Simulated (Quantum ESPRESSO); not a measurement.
# Lattice vibrations of Cu along high-symmetry lines

Cu, cubic, space group Fm3̄m (No. 225); a = 3.609 Å. The plot shows phonons computed with PBE in Quantum ESPRESSO from force constants that density-functional perturbation theory gave on 6 × 6 × 6 wavevectors (a plane-wave cutoff of 1020 eV and 12 × 12 × 12 k-points).

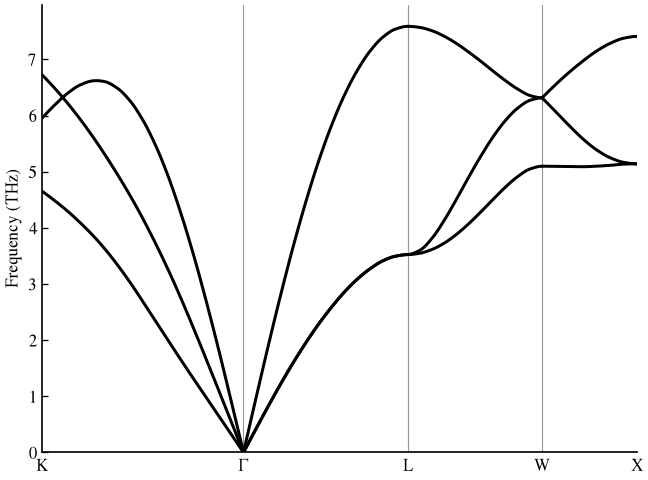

**What do the slopes of the acoustic branches at Γ tell?** Next to Γ, towards K, the slopes of the three acoustic branches are 1.8, 3.1 and 5.1 km/s; these are the speeds of sound in that direction.

**How many atoms does the primitive cell hold, judging by the number of branches?** One: there are 3 branches, three for each atom.

**What is the highest frequency on the path, in THz and in cm⁻¹?** 7.59 THz, which is 253 cm⁻¹.

**Which of the acoustic branches coincide along a line from Γ?** Along Γ–L, for example, the two lowest branches coincide: they are the transverse acoustic pair, which reaches 3.53 THz at L.

Wall times in the study that this comes from, which may hold more runs than are used here (PBE, Cu, 1 atom, k-mesh 12×12×12, cutoff 1020.4 eV), all on 16 MPI ranks of Arm Neoverse V2, shared host:

| program | run | q-mesh | wall time |
| --- | --- | --- | --- |
| Quantum ESPRESSO's pw.x | SCF | – | 2.3 s |
| Quantum ESPRESSO's ph.x | phonons by linear response | 6×6×6 | 16 min |
| Quantum ESPRESSO's epw.x | Wannier functions and couplings on the coarse meshes | 6×6×6 | 19 min |

Each time is that of one step. Some steps read the files of earlier runs, which need not all be listed here.

[This study's Quantum ESPRESSO runs used version 7.5.]
